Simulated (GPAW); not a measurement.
# X-ray absorption near the F K edge of BaLiF₃ beside the emission into the same level

BaLiF₃, cubic, space group Pm3̄m (No. 221); a = 3.989 Å. The absorbing F atom has two Li at 1.99 Å as nearest neighbours. GPAW gave the spectrum, with LDA and dipole transitions into the empty bands. The core level stays filled, so the final states are those of the ground state. Each line is drawn as a Gaussian of 0.9 eV full width that widens to 3.5 eV at 25 eV.

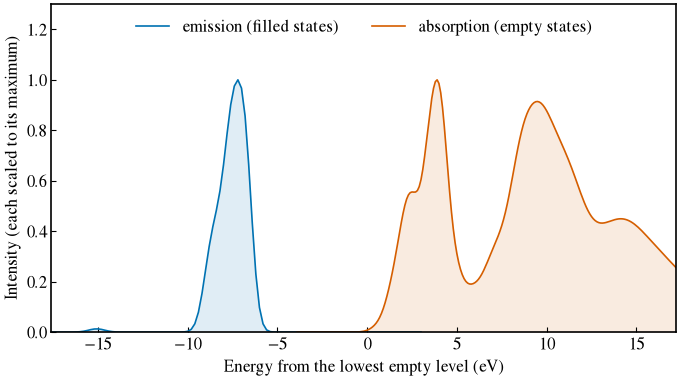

The emission is strongest 7.2 eV below the lowest empty level, the absorption 3.9 eV above it. Between them lies the band gap, 6.5 eV on the mesh used (too small, as usual with LDA). Both parts show the p character at the F atom: emission that of the filled bands, absorption that of the empty ones. Such bands belong to the neighbours as well. At the upper end the intensity may be too low, as the partial waves used there are incomplete. The missing core hole would change the absorption, in the first few eV most of all. Whether BaLiF₃ takes this structure at room conditions isn't tested here.

Values given without a source come from calculations.

What the underlying runs cost (GPAW, LDA, BaLiF3, 5 atoms, k-mesh 6×6×6, cutoff 500 eV), all on 4 MPI ranks of Arm Neoverse V2, shared host:

| run | spectrum's k-mesh | empty bands | wall time |
| --- | --- | --- | --- |
| SCF | – | – | 7.4 s |
| core-level spectrum | 6×6×6 | 41 | 21 s |
